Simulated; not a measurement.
# GdCu2C2 (model structure): convergence and level of theory in optics, part 2 of 2

How far do the settings move the optical read-outs of GdCu2C2 (model structure)? The cell was made here by substitution or stacking, whether or not such a phase is known. It was built so: All Au replaced by Cu and Si replaced by C in the I4/mmm structure of GdSi2Au2.

DFT, PBE, plane-wave PAW, default files, scalar-relativistic, independent-particle optical response without local fields.

So far. Step 5 (Cutoff, 250 eV): The conductivity's main peak above 1 eV goes from 9.84 to 10.1 eV, the Drude plasma energy along the first axis goes from 4.85 to 4.48 eV and the centre of weight of the strongest loss peak goes from 16.8 to 16.6 eV, in 69 % of the base run's time.

## (7) Bands for a narrow window

Transitions reach only as high as the empty bands summed, and the bands left out also lower the static response.

This step: DFT, PBE, plane-wave PAW, default files, scalar-relativistic, independent-particle optical response without local fields.

The input, input.yaml:

```yaml
crystal:
  lattice:
    - [-1.8096587089, 1.8096587089, 4.3696393236]
    - [1.8096587089, -1.8096587089, 4.3696393236]
    - [1.8096587089, 1.8096587089, -4.3696393236]
  atoms:
    - { symbol: Gd, position: [0.0, 0.0, 0.0], spin: 7.0 }
    - { symbol: Cu, position: [0.25, 0.75, 0.5], spin: 0.6 }
    - { symbol: Cu, position: [0.75, 0.25, 0.5], spin: 0.6 }
    - { symbol: C, position: [0.5859588294, 0.5859588294, 0.0] }
    - { symbol: C, position: [0.4140411706, 0.4140411706, 0.0] }
magnetization:
  spin_polarized: true
kpoints:
  mp_grid: { grid: [11, 11, 11] }
scf:
  occupations: { method: fermi_dirac, width: 0.1 }
hamiltonian:
  xc: pbe
  pseudopotentials: { kind: paw }
output:
  optics:
    e_range: [0, 25]
    de: 0.05
    sigma: 0.15
    drude_damping: 0.1
    nscf_kmesh: { grid: [13, 13, 13] }
    bands: { spectra_wanted_up_to: 10 }
```

Command:

```console
$ dft run input.yaml --threads 2 --pin off --max-ram 5120MiB --backend cpu --events-out ev --progress --plain --runs-dir out
```

Numbers of over 12 decimals in the logs are rounded to 6 here.

Output:

```text
[...]
Crystal: 5 atoms, lattice volume = 57.240 Å³
Basis set: ecut = 420 eV, 1083 PW (Γ)
Bands: 44, of which v1, the nominal top of the filled ones, is band 32 counted from 1 (31 counted from 0)
[...]
k-points: 126 of 1331
[...]
SCF 1 converged in 19 iterations: F = -23083.180115 eV  dr2 = 7.73e-13
[...]
SCF converged after 19 iterations
Magnetization: 6.9069 μB (35.4535 up, 28.5465 down)
[...]
Free energy (F): -23083.180115 eV
[...]
Fermi energy:    17.262644 eV
[...]
(head of the table of spectra)
# intraband_term = drude
# n_periodic_directions = 3
[...]
# eps1_interband_at_0_completed(xx yy zz) = 29.282685 29.282685 32.436391
# k_sum = mesh_cells
# eps2_relative_error = 0.0047
# drude_weight_relative_error = 0.0079
# eps1_interband_at_0_relative_error = 0.0084
# f_sum_interband_n_eff(xx yy zz) = 23.328082 23.328082 24.283359
# f_sum_interband_n_eff_momentum_only(xx yy zz) = 23.441146 23.441146 24.569063
# fermi_ev = 17.270524
# fermi_mp_grid = 13 13 13
# fermi_mp_shift = 0 0 0
# occupation_method = fermi_dirac
# smearing_width_ev = 1e-1
# drude_damping_ev = 1e-1
[...]
# drude_plasma_energy_ev(xx yy zz) = 4.850624 4.850624 4.643917
# f_sum_intraband_n_eff(xx yy zz) = 0.976741 0.976741 0.895268
# f_sum_n_eff(xx yy zz) = 24.304823 24.304823 25.178628 of n_electrons = 64.000000
```

It took 8.7 min on 2 threads of Arm Neoverse V1, shared host; peak memory 3.6 GiB.

Read-outs, printed or worked out from the files:

* magnetization: 6.907 μB
* absolute magnetization: 7.083 μB
* site moments: 6.841, -8.63e-4, -8.63e-4, -0.02061, -0.02061 μB
* main peak of the optical conductivity above 1 eV, first axis: 9.836 eV
* Drude plasma energy, first axis: 4.851 eV
* bands summed: 57
* spectra valid up to: 19.71 eV
* program's estimate of the k-sum error in Im epsilon: 0.47 %
* electrons in the f-sum: 24.30

The runs together, line E ∥ x or y. Table of Im ε, E ∥ x or y by photon energy; read off at these points:

| photon energy (eV) | base run | bands for a narrow window |
| --- | --- | --- |
| 1.0 | 16.8 | 16.8 |
| 2.0 | 8.36 | 8.37 |
| 3.0 | 8.27 | 8.27 |
| 3.8 | 11.9 | 11.9 |
| 4.0 | 11.0 | 11.0 |
| 5.0 | 7.53 | 7.53 |
| 6.0 | 6.37 | 6.37 |
| 7.0 | 7.83 | 7.83 |
| 8.0 | 5.49 | 5.49 |
| 9.0 | 5.85 | 5.85 |
| 10.0 | 5.86 | 5.86 |
| 11.0 | 3.60 | - |
| 12.0 | 2.09 | - |
| 13.0 | 1.42 | - |
| 14.0 | 1.08 | - |
| 15.0 | 1.12 | - |
| 16.0 | 0.829 | - |
| 17.0 | 0.622 | - |
| 18.0 | 0.632 | - |
| 19.0 | 0.678 | - |
| 20.0 | 0.807 | - |
| 21.0 | 0.804 | - |
| 22.0 | 0.893 | - |
| 23.0 | 1.10 | - |
| 24.0 | 1.30 | - |
| 25.0 | 1.43 | - |

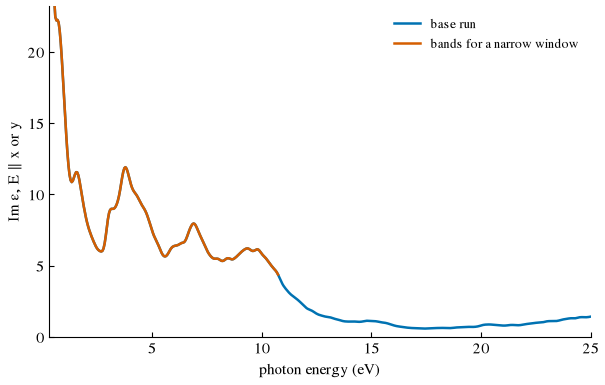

Im ε, E ∥ x or y against photon energy.

The Drude plasma energy along the first axis stays at 4.85 eV, in 64 % of the base run's time.

## (8) Cost and result

Times are for 2 threads of Arm Neoverse V1, shared host. The runs compared:

| no. | run | Drude plasma energy, first axis (eV) | time | memory (GiB) |
| --- | --- | --- | --- | --- |
| 1 | spectrum | 4.851 | 14 min | 3.2 |
| 2 | functional PBEsol | 4.877 | 13 min | 3.2 |
| 3 | cutoff, 250 eV | 4.484 | 9.4 min | 3.3 |
| 4 | functional LDA | 4.824 | 13 min | 3.2 |
| 5 | bands for a narrow window | 4.851 | 8.7 min | 3.6 |

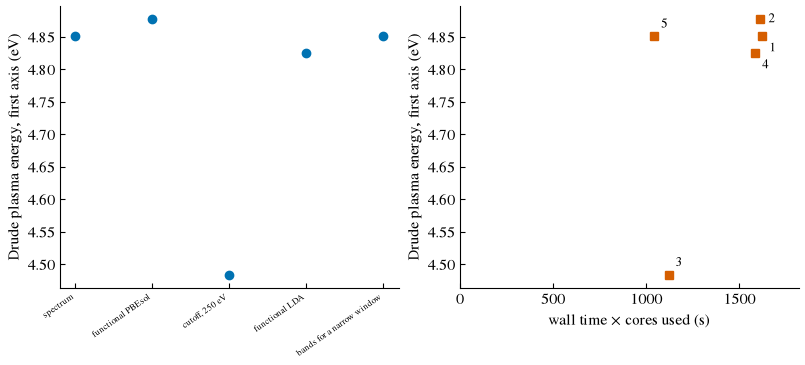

The series as plots; the last panel sets the first result against cost, with the runs numbered as in the table.

## (9) What came out

- main peak of the optical conductivity above 1 eV, first axis: 9.84 eV
- Drude plasma energy, first axis: 4.85 eV
- centre of weight of the strongest loss peak in the window, first axis: 16.8 eV

**Reading.** The Drude plasma energy along the first axis moves most in “cutoff, 250 eV” (-8 %). It changes by under 1 % in “functional PBEsol”, “functional LDA” and “bands for a narrow window”. Along x the bare Drude plasma energy is 4.9 eV; Re ε first rises through zero at 1.50 eV, far lower, because interband transitions screen the carriers. Im ε is 11 there, so the loss peak at that energy is weak. Across the runs of step 8 the Drude plasma energy, first axis runs from 4.48 eV (cutoff, 250 eV) to 4.88 eV (functional PBEsol), while the wall time spans a factor of 1.6. In the base run ε includes the program's bounded estimate of what the bands above those summed add. The carriers' damping of 0.1 eV is typed, not computed; at 0.8 eV the carriers give 21 % of Im ε along the first axis; the rest comes from the sum over bands, which at low energy also holds close bands and the noise of the mesh. Open f shells are treated without a Hubbard term, which puts f bands too near the Fermi level. Spin-orbit coupling is left out although heavy atoms are present. The magnetic state comes from one start and need not be the lowest. The Fermi-Dirac width of 0.1 eV acts as an electron temperature of 1200 K in the carriers' term.

[Logs are printed without paths, hosts, clocks, repeated set-up lines and the standing remarks that a program may print on its own settings, such as how far it seeks lower states.]

[Hosts, paths, dates, database ids (printed as entryN), source tags and the programs' standing remarks are cut or masked in the printed files.]
